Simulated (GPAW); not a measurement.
# XANES of SrNbO₃ at the O K edge

SrNbO₃ in the cubic space group Pm3̄m; a = 4.070 Å. The nearest neighbours of the O atom in question are two Nb at 2.03 Å. GPAW gave the spectrum, with LDA and dipole transitions into the empty bands. One of the 10 atoms of the repeated cell carries a core hole, and the excited electron sits in the lowest empty state. Each line is drawn as a Gaussian of 0.9 eV full width that widens to 3.5 eV at 25 eV.

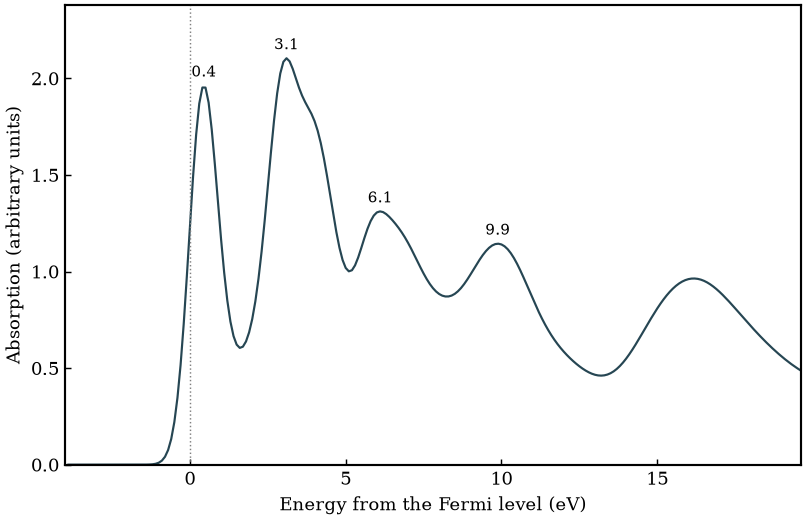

The curve peaks 3.1 eV above the Fermi level, with others at 0.4 eV, 6.1 eV, 9.9 eV and 16.2 eV (93 %, 62 %, 54 % and 46 % of its height). With holes 5.8 Å apart the shape may not be converged with the size of the cell. The cell is a computed one, so distances may differ a little from measured ones.

Wall times of the underlying runs (GPAW, LDA, SrNbO3, cutoff 500 eV), all on 2 MPI ranks of Arm Neoverse V2, shared host:

| run | atoms | k-mesh | spectrum's k-mesh | empty bands | core hole | wall time |
| --- | --- | --- | --- | --- | --- | --- |
| SCF | 5 | 6×6×6 | – | – | – | 18 s |
| core-level spectrum | 10 | 5×5×5 | 6×6×6 | 93 | XCH | 2.9 min |
